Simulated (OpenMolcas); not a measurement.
**Multiconfigurational calculation, with input and output: Bi⁴⁺**

System: Bi⁴⁺.
Method: state-averaged SS-CASPT2, IPEA shift 0.5, imaginary shift 0.05 hartree, closed shells 4f 5s 5p 5d correlated, active space 1 electron in the shells 6s 6p 7s 7p, basis ANO-R3, X2C scalar Hamiltonian, spin-orbit coupling by RASSI with atomic mean-field integrals (OpenMolcas).

Input file:
```
&GATEWAY
Coord
1

Bi 0.0 0.0 0.0
Basis=ANO-R3
Group=XYZ
NoMove
AngMom=0.0 0.0 0.0
AMFI
&SEWARD
&RASSCF
FileOrb=start.orb
Symmetry=1
Spin=2
nActEl=1 0 0
Inactive=20 19
Ras2=1 3
CIRoot=1 1 1
SDav=1
CIMx=300
Iter=120 100
PrWF=0.3
OrbListing=Nothing
MaxOrb=0
Atom
>>> COPY $Project.JobIph JOBPRE
&RASSCF
FileOrb=start.orb
Symmetry=1
Spin=2
nActEl=1 0 0
Inactive=20 19
Ras2=2 6
CIRoot=1 1 1
SDav=2
CIMx=300
Iter=120 100
PrWF=0.3
OrbListing=Nothing
MaxOrb=0
Atom
>>> COPY $Project.JobIph JOB001
&RASSCF
FileOrb=start.orb
Symmetry=2
Spin=2
nActEl=1 0 0
Inactive=20 19
Ras2=2 6
CIRoot=3 3 1
SDav=6
CIMx=300
Iter=120 100
PrWF=0.3
OrbListing=Nothing
MaxOrb=0
Atom
>>> COPY $Project.JobIph JOB002
&RASSI
NrOfJobIphs=2 1 3
1
1 2 3
IphNames
JOB001
JOB002
EJob
SpinOrbit
DIPRint=1.0
SOCoupling=1000.0
Subsets=2
MEES
Property=10
'ANGMOM' 1 'ANGMOM' 2 'ANGMOM' 3 'MLTPL  1' 1 'MLTPL  1' 2 'MLTPL  1' 3
'AMFI' 1 'AMFI' 2 'AMFI' 3 'MLTPL  2' 6
SOProperty=3
'ANGMOM' 1 'ANGMOM' 2 'ANGMOM' 3
>>> COPY JOB001 $Project.JobIph
&CASPT2
Multistate=1 1
Frozen=14 9
IPEA=0.5
Imaginary=0.05
MaxIter=60
WThr=0.0 0.3 0.05
PrWF=0.5
NoMix
>>> COPY JOB002 $Project.JobIph
&CASPT2
Multistate=3 1 2 3
NoMult
Frozen=14 9
IPEA=0.5
Imaginary=0.05
MaxIter=60
WThr=0.0 0.3 0.05
PrWF=0.5
NoMix
```

The file start.orb holds starting orbitals from an earlier step. A driver script formed the levels outside the program, from RASSI's spin-orbit matrix and the CASPT2 energies (for multi-state variants, the effective Hamiltonian), averaged over the components of each term or state. The log and the time are those of the CASPT2 step.

Command:
```bash
OMP_NUM_THREADS=1 MOLCAS_MEM=2252 MOLCAS_PROJECT=a pymolcas a.inp > a.log  # once for each step of the input, in one work folder
```

Output (extracts):
```
--- CASPT2 ---
Orbital specifications:
      -----------------------

      Symmetry species                           1   2
                                                ag  au
      Frozen orbitals                           14   9
      Inactive orbitals                          6  10
      Active orbitals                            2   6
      Secondary orbitals                        35  31
      Deleted orbitals                           0   0
      Number of basis functions                 57  56
Type of calculation                        SS-CASPT2
      Fock operator                              state-specific
      IPEA shift                                 0.50
      Real shift                                 0.00
      Imaginary shift                            0.05
      The input orbitals will be transformed to quasi-canonical
Reference energy:      -21526.1936698630
      E2 (Non-variational):      -0.8474532732
      Shift correction:          -0.0000311991
      E2 (Variational):          -0.8474844724
      Total energy:          -21527.0411543354
      Residual norm:              0.0000008246
      Reference weight:           0.91929
      Contributions to the CASPT2 correlation energy
      Active & Virtual Only:          0.0000000000
      One Inactive Excited:          -0.0771268280
      Two Inactive Excited:          -0.7703264452
::    CASPT2 Root  1     Total energy: -21527.04115434
--- CASPT2 ---
Orbital specifications:
      -----------------------

      Symmetry species                           1   2
                                                ag  au
      Frozen orbitals                           14   9
      Inactive orbitals                          6  10
      Active orbitals                            2   6
      Secondary orbitals                        35  31
      Deleted orbitals                           0   0
      Number of basis functions                 57  56
Type of calculation                        SS-CASPT2
      Fock operator                              state-specific
      IPEA shift                                 0.50
      Real shift                                 0.00
      Imaginary shift                            0.05
      The input orbitals will be transformed to quasi-canonical
Reference energy:      -21525.7184969739
      E2 (Non-variational):      -0.8277225112
      Shift correction:          -0.0000320104
      E2 (Variational):          -0.8277545216
      Total energy:          -21526.5462514955
      Residual norm:              0.0000002523
      Reference weight:           0.92104
      Contributions to the CASPT2 correlation energy
      Active & Virtual Only:         -0.0000000000
      One Inactive Excited:          -0.0562023229
      Two Inactive Excited:          -0.7715201883
Reference energy:      -21525.7184969739
      E2 (Non-variational):      -0.8277225112
      Shift correction:          -0.0000320104
      E2 (Variational):          -0.8277545216
      Total energy:          -21526.5462514955
      Residual norm:              0.0000002523
      Reference weight:           0.92104
      Contributions to the CASPT2 correlation energy
      Active & Virtual Only:         -0.0000000000
      One Inactive Excited:          -0.0562023229
      Two Inactive Excited:          -0.7715201883
::    CASPT2 Root  1     Total energy: -21526.54625150
::    CASPT2 Root  2     Total energy: -21526.54625150
::    CASPT2 Root  3     Total energy: -21526.54625150
```

Spin-orbit levels, grouped by J and assigned:

```
Configuration   Level  E (eV)  LS purity (%)  Landé g
           6s   ²S₁/₂       0            100    2.002
           6p  ²P°₁/₂   11.62            100    0.666
           6p  ²P°₃/₂   14.39            100    1.334
```

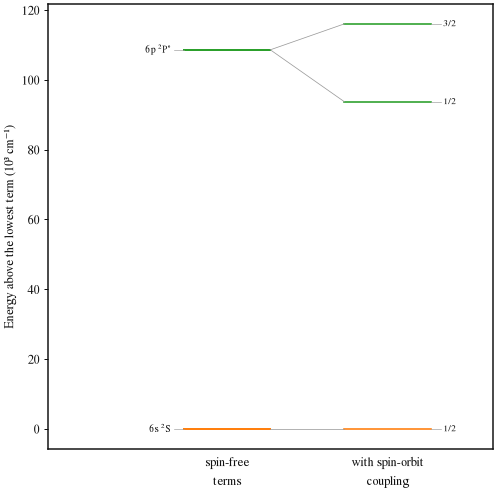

**Figure 1.** Terms of Bi⁴⁺ without and with spin-orbit coupling; numbers at the right are J. 6s ²S (at 0) gives the one level J = 1/2; 6p ²P° (at 109,000 cm⁻¹) splits over 22,300 cm⁻¹ into J = 1/2, 3/2 from the bottom up (normal). The ground level lies 0 below the lowest term.

Summary:

| quantity | value |
| --- | --- |
| outcome | converged |
| lowest level | 6s ²S₁/₂ |
| first excited level | 6p ²P°₁/₂, 93,733 cm⁻¹ |
| energy of the lowest spin-free term | −21527.04115 hartree |
| energy of the lowest spin-orbit level | −21527.04115 hartree |
| CASPT2 correlation energy | −0.8475 hartree |
| largest spread among components of a term | 0.0 cm⁻¹ |
| lowest reference weight | 0.919 |
| hardware | 1 CPU thread, shared host |
| wall time | 5.3 s |

Remarks:

Limits: extra active shells serve correlation only, their own levels not computed; spin-orbit splittings of 6p ions too small.
